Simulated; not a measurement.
# Run report: AgI, single-point calculation

- system: AgI (F-43m, 2 atoms in the cell)
- method: DFT, HSE06, plane waves, PAW, no spin polarisation (unnamed code)

The structure derives from an entry of the Crystallography Open Database. The geometry comes from this level: r2SCAN. Figures and captions count atoms from 1; the log counts them from 0 in places.

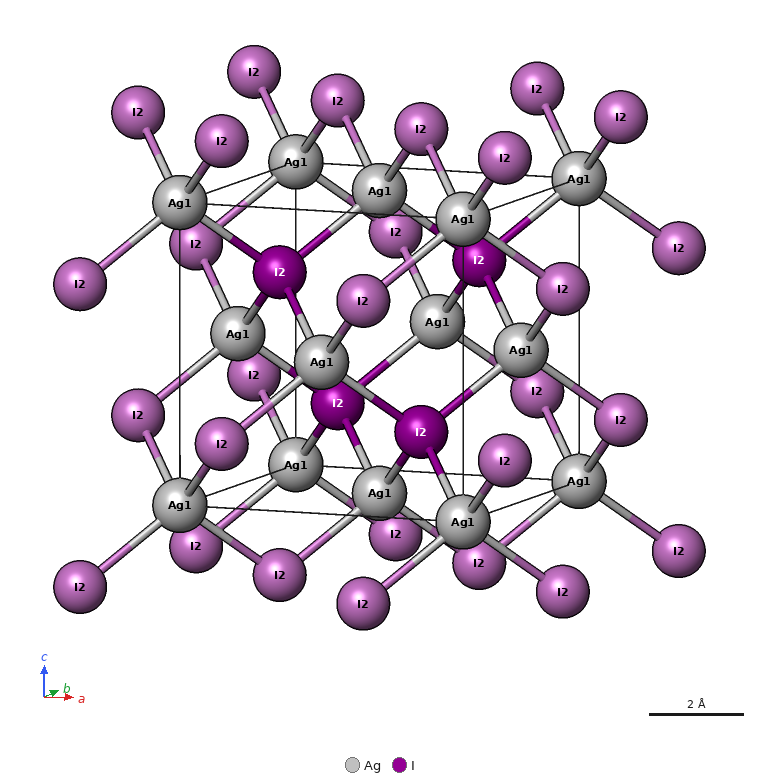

Figure 1. The input geometry (ball-and-stick view of the cell 4 times as large as that of the calculation, set on its symmetry axes, seen slightly off an axis; neighbours outside the cell are drawn fainter; atoms are numbered from 1 in the order of the input).

## Summary

```tsv
quantity	value
outcome	converged
space group (tolerance 0.01 Å)	F-43m (216)
electrons treated	36
free energy	−15112.1528 eV
Fermi energy	5.515 eV
gap on the k-point mesh	2.51 eV
pressure	0.61 GPa
largest force (length of the vector)	under 0.001 eV/Å
hardware	4 threads of Arm Neoverse V1, 24 GiB of memory available, shared host
wall time	18 s (CPU time 67 s)
peak memory	0.93 GiB
```

## Notes

The program warns: the exchange loop's threshold is looser than advised for the stress; the SCF threshold is looser than advised for the printed stress.

## Input
```yaml
crystal:
  lattice:
    - [0.0, 3.2886328091, 3.2886328091]
    - [3.2886328091, 0.0, 3.2886328091]
    - [3.2886328091, 3.2886328091, 0.0]
  atoms:
    - { symbol: Ag, position: [0.0, 0.0, 0.0] }
    - { symbol: I, position: [0.25, 0.25, 0.25] }
kpoints:
  mp_grid: { grid: [4, 4, 4] }
  band_path:
    path:
      - [0.0, 0.0, 0.0]
      - [-0.5, -0.5, 0.0]
      - [-0.375, -0.375, 0.25]
      - [-0.375, 0.0, 0.375]
      - [0.0, 0.0, 0.5]
      - [-0.5, -0.25, 0.25]
    npoints: 1
hamiltonian:
  xc: hse06
scf:
  occupations: { method: fixed }
  n_extra_bands: 4
output:
  forces: true
  stress: true
  eigenvalues: true
```

Launch command:
```bash
dft run input.yaml --threads 4 --pin off --max-ram 3686MiB --backend cpu --events-out ev --progress --plain --runs-dir out
```

## What the program printed
```
Warning: output.stress: scf.convergence.dr2_threshold = 1e-7 eV (the SCF's general default) is looser than the 2e-10 eV advised for a printed stress (1e-10 eV for each atom of the cell: 2). What an SCF threshold leaves in a stress goes as its square root, and in the free energy as the threshold itself, and one threshold admits the most on a small cell: of the crystals measured, under no hybrid functional and no lock of the moments, on runs that ended without the residual-converged pass, on stresses that held no estimate of that error, the worst erred by over 100 MPa in a component at 1e-7 eV an atom and by under 5 at 1e-10. Set scf.convergence.dr2_threshold to 2e-10 eV or tighter. The threshold is an SCF's pass mark: one that does not reach it within its budget of iterations ends unconverged, or closes short of it on a stop that the run arms, and scf.convergence.dr2_threshold's page says what that costs each kind of run
Warning: output.stress: scf.exx.energy_threshold = 1e-6 eV is looser than the 2e-8 eV advised for a stress under a hybrid functional (1e-8 eV for each atom of the cell: 2). Every SCF of the exchange loop can meet its threshold on dr2 while the loop round them stops early: no threshold on dr2 bounds what that leaves in the stress. Set scf.exx.energy_threshold to 2e-8 eV or tighter. The threshold is the loop's pass mark: a loop that does not reach it within its budget of cycles ends unconverged, and scf.exx.energy_threshold's page has the law
scf.n_extra_bands = 4 over 18 filled bands (N_el = 36.0): the run solves 22 bands
Engine: dft, aarch64-unknown-linux-gnu
Pseudopotentials: kind: paw
Pseudopotential: Ag, paw, valence charge 19, recommended cutoff 420 eV (normal), Ag.paw
Pseudopotential: I, paw, valence charge 17, recommended cutoff 420 eV (normal), I.paw
Functional definition: HSE06
  parameter a = 0.25
  parameter omega = 0.11/bohr
  exchange = pbe_x - a*pbe_x_sr(omega) + a*exact_x_sr(omega)
  correlation = pbe_c
davidson cushion auto → on  (no smearing: the cushion is to keep the highest requested band from converging to the state above it; pin scf.eigensolver.cushion to override)
Crystal: 2 atoms, lattice volume = 71.134 Å³
Basis set: ecut = 420 eV, 1411 PW (Γ), exchange–correlation on 64×64×64 points (8 copies of the dense FFT grid, shifted against one another)
Bands: 22, of which v1, the nominal top of the filled ones, is band 18 counted from 1 (17 counted from 0)
Symmetry: 24 space group operations
Space group: F-43m (ITA 216), of the structure as read, at distance tolerance 4.1e-5 Å
k-points: 8 of 64 (time reversal used)
Non-local potential: Ag, projectors of the file, l = 0: 3, l = 1: 2, l = 2: 2, l = 3: 1
Non-local potential: I, projectors of the file, l = 0: 2, l = 1: 2, l = 2: 2, l = 3: 2
PAW form: soft (Blöchl's): semilocal exchange-correlation on the pseudo side does not see the compensation charge
PAW frozen core: Ag, regenerated for the run's functional, and the local potential with it (the file was generated under x = pbe(κ = 0.804, μ = 0.2195149727645171), c = pbe(β = 0.06672455060314922))
PAW frozen core: I, regenerated for the run's functional, and the local potential with it (the file was generated under x = pbe(κ = 0.804, μ = 0.2195149727645171), c = pbe(β = 0.06672455060314922))
PAW one-centre angular grid: Ag, 590 points (default); XC on 96 Gauss nodes
PAW one-centre angular grid: I, 590 points (default); XC on 96 Gauss nodes
Initial density: superposition of atomic densities (neutral atoms: chi_scale 0, normalization atom), corrected by the library's trained network
Initial wavefunctions: pseudopotential atomic-orbital guess
Functional: x = pbe(κ = 0.804, μ = 0.2195149727645171), c = pbe(β = 0.06672455060314922), warm-up for x = pbe(κ = 0.804, μ = 0.2195149727645171) + 0.25 (exact − pbe) at short range (hse, ω = 0.20786987370883472 Å⁻¹), c = pbe(β = 0.06672455060314922); HSE06 as pw.x's `hse` composes it (authors' and Libxc's form: `xc: wpbeh`)
SCF iter   1: F=—  HF=-15103.986759 eV  |F-HF|=—  |Δ(HF+E_count)|=         —  Δρ=1.20e-3  dr2=1.00e-3  ethr=1.77e-3  ⟨swp⟩=7.8  Hψ=783  notcnv=0
preconditioner: auto → none  [insulator: Δε(μ)=1.327 eV  Ē_g=9.457 eV  n_scr=14 (ndim 8)  ℏωp=18.7 eV  f_vac=0.234]
iter 2 solved again at ethr=2.33e-7 eV; its pass at ethr=2.79e-6 eV (dr2=8.38e-5 eV) is discarded
SCF iter   2: F=-15103.987069 eV  HF=-15103.987023 eV  |F-HF|=4.59e-5  |Δ(HF+E_count)|=   2.64e-4  Δρ=3.54e-4  dr2=8.39e-5  ethr=2.33e-7  ⟨swp⟩=2.4  Hψ=1013  notcnv=0
SCF 1 stopped early in 2 iterations: F = -15103.987069 eV  dr2 = 8.39e-5
  greatest PAW one-centre occupation: 1.000 electrons in one spin orbital (limit 2), on the Ag atom at site 0 (counted from 0), in its partial waves of l = 0
Initial density: handed on by an earlier stage of this run
Initial wavefunctions: those handed on with the density
Functional: x = pbe(κ = 0.804, μ = 0.2195149727645171) + 0.25 (exact − pbe) at short range (hse, ω = 0.20786987370883472 Å⁻¹), c = pbe(β = 0.06672455060314922); HSE06 as pw.x's `hse` composes it (authors' and Libxc's form: `xc: wpbeh`)
Exchange kernel: α = 0.2500, screened, ω = 0.2079 Å⁻¹, Wigner–Seitz truncation, v(0) = 1041.0210 eV·Å³, q-mesh 4×4×4, nearest image of the exchange supercell L = 18.60 Å, pair-density grid 18×18×18, without the augmentation charges, whose exchange is taken in its separable form by FFT convolution over the k-point mesh (sized by the pseudopotential files, 27×27×27 at the most), smooth part of the exact exchange by density-matrix convolution
Frozen-core exchange: fock
SCF iter   1: F=—  HF=-15112.157133 eV  |F-HF|=—  |Δ(HF+E_count)|=         —  Δρ=7.38e-3  dr2=4.46e-2  ethr=2.33e-6  ⟨swp⟩=6.0  Hψ=803  notcnv=0
preconditioner: auto → none  [insulator: Δε(μ)=2.509 eV  Ē_g=11.223 eV  n_scr=14 (ndim 8)  ℏωp=18.7 eV  f_vac=0.233]
SCF iter   2: F=—  HF=-15112.146411 eV  |F-HF|=—  |Δ(HF+E_count)|=   1.07e-2  Δρ=3.30e-3  dr2=5.99e-3  ethr=2.33e-6  ⟨swp⟩=4.0  Hψ=623  notcnv=0
SCF iter   3: F=—  HF=-15112.152644 eV  |F-HF|=—  |Δ(HF+E_count)|=   6.23e-3  Δρ=1.50e-3  dr2=1.31e-3  ethr=2.33e-6  ⟨swp⟩=4.0  Hψ=605  notcnv=0
SCF iter   4: F=—  HF=-15112.152440 eV  |F-HF|=—  |Δ(HF+E_count)|=   2.04e-4  Δρ=6.75e-4  dr2=2.11e-4  ethr=2.33e-6  ⟨swp⟩=2.5  Hψ=397  notcnv=0
SCF iter   5: F=—  HF=-15112.152821 eV  |F-HF|=—  |Δ(HF+E_count)|=   3.80e-4  Δρ=3.75e-4  dr2=8.77e-5  ethr=4.93e-7  ⟨swp⟩=3.1  Hψ=497  notcnv=0
SCF iter   6: F=-15112.152795 eV  HF=-15112.152795 eV  |F-HF|=2.69e-7  |Δ(HF+E_count)|=   2.57e-5  Δρ=3.03e-5  dr2=2.64e-6  ethr=2.37e-7  ⟨swp⟩=3.0  Hψ=458  notcnv=0
SCF 2 stopped early in 6 iterations: F = -15112.152795 eV  dr2 = 2.64e-6
  greatest PAW one-centre occupation: 1.001 electrons in one spin orbital (limit 2), on the Ag atom at site 0 (counted from 0), in its partial waves of l = 0
hybrid outer 1: dexx = +9.013e-3 eV, tail = 2.97e-5 eV
Exchange kernel: α = 0.2500, screened, ω = 0.2079 Å⁻¹, Wigner–Seitz truncation, v(0) = 1041.0210 eV·Å³, q-mesh 4×4×4, nearest image of the exchange supercell L = 18.60 Å, pair-density grid 18×18×18, without the augmentation charges, whose exchange is taken in its separable form by FFT convolution over the k-point mesh (sized by the pseudopotential files, 27×27×27 at the most), smooth part of the exact exchange by density-matrix convolution
Frozen-core exchange: fock
SCF iter   1: F=—  HF=-15112.152831 eV  |F-HF|=—  |Δ(HF+E_count)|=         —  Δρ=4.44e-5  dr2=1.03e-6  ethr=4.12e-7  ⟨swp⟩=3.0  Hψ=449  notcnv=0
preconditioner: auto → none  [insulator: Δε(μ)=2.507 eV  Ē_g=11.109 eV  n_scr=14 (ndim 8)  ℏωp=18.7 eV  f_vac=0.240]
SCF iter   2: F=—  HF=-15112.152831 eV  |F-HF|=—  |Δ(HF+E_count)|=   1.85e-7  Δρ=1.48e-5  dr2=9.86e-8  ethr=2.31e-9  ⟨swp⟩=3.6  Hψ=527  notcnv=0
SCF iter   3: F=-15112.152831 eV  HF=-15112.152831 eV  |F-HF|=3.56e-9  |Δ(HF+E_count)|=   1.85e-7  Δρ=4.11e-6  dr2=7.48e-9  ethr=2.16e-10  ⟨swp⟩=4.0  Hψ=491  notcnv=0
SCF 3 converged in 3 iterations: F = -15112.152831 eV  dr2 = 7.48e-9
  Residual-converged pass: ⟨swp⟩=3.0  Hψ=458  notcnv=0  max |occ|·‖R‖ = 2.2e-6 eV (tolerance 2.4e-6 eV)  dr2=7.57e-9  dr2_onsite=9.45e-10  max |Δocc| = 0.0e0
```

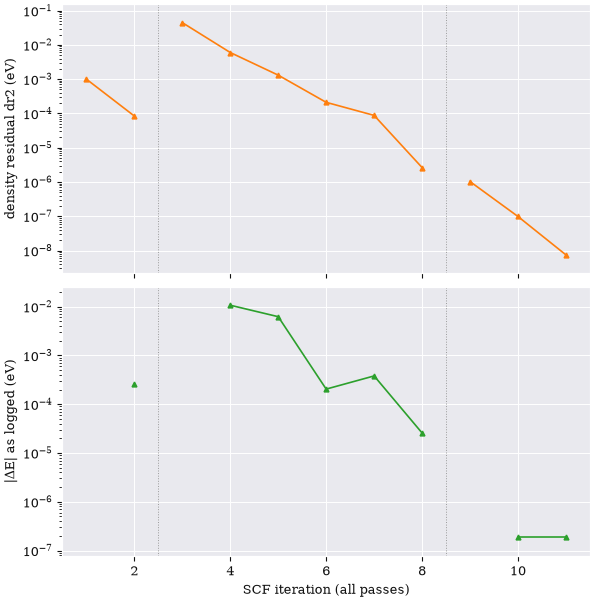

Figure 2. Convergence of the self-consistent field: density residual dr2 and size of the energy change against the SCF iteration. The run starts with a semilocal functional; after that each stretch between dotted lines is one SCF of the hybrid functional between two exact rebuilds of the exchange operator by the outer loop. Early passes are stopped at a loose threshold. The passes take 2, 6 and 3 iterations.

```
hybrid outer 2: dexx = +3.647e-7 eV, tail = 3.47e-8 eV, Δε = 3.17e-3 eV (about 1.29e-4 eV left of the loop's levels)
NSCF: frozen V_eff on 6 k-points
hybrid SCF converged: 2 outer / 9 inner (+2 warm-up), last move |dexx| = 3.65e-7 eV, tail = 3.47e-8 eV
Stability not checked: this state was not tested for a lower state beside it, because the functional holds exact exchange (a hybrid, or Hartree-Fock), whose exchange loop this test does not read (fock_operator; see scf.lower_state_search)
Free energy (F): -15112.152831 eV
Frozen-core exchange: fock
Harris-Foulkes:  -15112.152831 eV  (|F-HF|=3.56e-9)
Internal energy: -15112.152831 eV  (E = F + TS)
E sigma→0 (E₀):  -15112.152831 eV
Fermi energy:    5.514736 eV
--- Per-component energies (eV) ---
  E_band       = -879.009061
  E_kinetic    = 717.809479
  E_local      = -5600.181244  (includes V_loc(G=0)·N_el)
  E_nonlocal   = -6.650073
  E_hartree    = 2648.926717
  E_xc         = -249.445635
  E_vxc        = -287.113143  (∫ρ·V_xc dr)
  E_exx        = -130.443709  (= α·E_x^exact, valence–valence)
  E_paw        = -8661.905560  (= ΣΔE_a)
  E_vpaw       = -739.835155  (= ΣTr[D̂ρ^β])
  E_aug_tail   = 0.000281  (compensation charges beyond the density's cutoff)
  E_ewald      = -3829.326723
  E_core_change = -0.936367  (= ΣΔE_core)
  E_smearing   = -0.000000  (= −TS)
  E_closure    = 0.000002  (closes the sum)
  Σ components = -15112.152831   (vs F -15112.152831, Δ=0.00e0)
--- Forces (eV/Å), atoms counted from 1 ---
  atom   1  Ag     0.00000000    -0.00000000    -0.00000000
  atom   2  I     -0.00000000     0.00000000    -0.00000000
  max |Σ_I F_I| component: 9.25e-18 eV/Å
--- Stress (GPa, compression-positive) ---
        0.608449      -0.000000      -0.000000
       -0.000000       0.608449       0.000000
       -0.000000       0.000000       0.608449
  P = ⅓ Tr σ = 0.6084 GPa (6.084 kbar)
--- Band table (eV; the first three rows and the last of 8) ---
  k-point 0: bands = ["-89.3128", "-51.5275", "-51.5275", "-51.5275", "-41.3909", "-41.3909", "-41.3909", "-41.3868", "-41.3868", "-7.9416", "0.9088", "0.9088", "0.9088", "1.9173", "1.9173", "5.5147", "5.5147", "5.5147", "8.0210", "12.5247", "12.5247", "12.5247"]
  k-point 1: bands = ["-89.3128", "-51.5274", "-51.5274", "-51.5272", "-41.3910", "-41.3909", "-41.3909", "-41.3868", "-41.3868", "-7.7973", "0.9991", "1.0023", "1.0023", "1.9146", "1.9146", "3.7290", "5.1513", "5.1513", "9.2916", "12.3838", "12.9807", "12.9807"]
  k-point 2: bands = ["-89.3128", "-51.5274", "-51.5274", "-51.5270", "-41.3911", "-41.3909", "-41.3909", "-41.3868", "-41.3868", "-7.6449", "1.0868", "1.0868", "1.5443", "1.9415", "1.9415", "2.0521", "4.8006", "4.8006", "9.4810", "12.9701", "12.9701", "13.8250"]
  k-point 7: bands = ["-89.3128", "-51.5273", "-51.5272", "-51.5269", "-41.3911", "-41.3910", "-41.3910", "-41.3867", "-41.3867", "-7.5470", "1.0821", "1.3983", "1.5368", "1.8531", "2.2065", "2.3679", "3.4389", "3.7813", "11.5367", "11.7997", "13.1492", "13.7058"]
```

## File bands.tsv
```
# k_distance	band_0	band_1	band_2	band_3	band_4	band_5	band_6	band_7	band_8	band_9	band_10	band_11	band_12	band_13	band_14	band_15	band_16	band_17	band_18	band_19	band_20	band_21
# fermi_ev = 5.514736
# lock_threshold_ev = 1e-6
# [0, 0, 0] at k_distance = 0.000000
# [-0.5, -0.5, 0] at k_distance = 0.955288
# [-0.375, -0.375, 0.25] at k_distance = 1.293034
# [-0.375, 0, 0.375] at k_distance = 1.878026
# [0, 0, 0.5] at k_distance = 2.463018
# [-0.5, -0.25, 0.25] at k_distance = 3.138509
# levels_relative_to = fermi_ev
# free_energy_ev = -15112.152831
# largest_residual_norms_ev = 5.959e-5 9.091e-5 9.275e-5 8.729e-5 6.557e-5 6.048e-5 6.394e-5 5.933e-5 6.098e-5 3.280e-4 1.425e-3 1.785e-3 2.140e-3 2.216e-3 2.316e-3 1.786e-3 1.549e-3 1.807e-3 8.109e-4 1.275e-3 2.325e-3 1.664e-3
0.000000	-94.827552	-57.042190	-57.042190	-57.042190	-46.905625	-46.905625	-46.905625	-46.901570	-46.901570	-13.456308	-4.605926	-4.605926	-4.605926	-3.597418	-3.597418	0.000000	0.000000	0.000000	2.506233	7.009955	7.009955	7.009955
0.955288	-94.827560	-57.041942	-57.041942	-57.041771	-46.905852	-46.905697	-46.905697	-46.901492	-46.901383	-13.062232	-4.601133	-4.089295	-4.089295	-3.521808	-3.470235	-2.830195	-1.787929	-1.787929	4.698454	5.032399	9.649131	10.965383
1.293034	-94.827565	-57.042030	-57.041999	-57.041692	-46.905861	-46.905708	-46.905704	-46.901491	-46.901416	-13.070356	-4.479601	-4.198661	-3.902687	-3.569512	-3.380859	-3.225819	-2.073723	-1.425638	5.101283	6.167359	8.789689	9.326881
1.878026	-94.827565	-57.042030	-57.041999	-57.041692	-46.905861	-46.905708	-46.905704	-46.901491	-46.901416	-13.070356	-4.479601	-4.198661	-3.902687	-3.569512	-3.380859	-3.225819	-2.073723	-1.425638	5.101283	6.167359	8.789689	9.326881
2.463018	-94.827564	-57.042089	-57.042089	-57.041764	-46.905821	-46.905679	-46.905679	-46.901488	-46.901488	-13.159634	-4.427905	-4.427905	-3.970474	-3.573223	-3.573223	-3.462646	-0.714140	-0.714140	3.966225	7.455365	7.455365	8.310262
3.138509	-94.827564	-57.042061	-57.041959	-57.041670	-46.905864	-46.905715	-46.905701	-46.901482	-46.901407	-13.061775	-4.432609	-4.116434	-3.977892	-3.661623	-3.308191	-3.146858	-2.075845	-1.733410	6.021933	6.284990	7.634485	8.191019
```

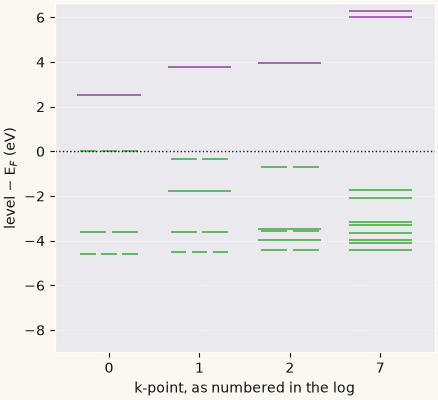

Figure 3. Kohn–Sham levels near the Fermi level (dotted) at the few k-points that the log prints; levels within 0.02 eV of each other stand side by side. Among these points the highest filled and lowest empty levels are 2.51 eV apart, which is the gap on the mesh.
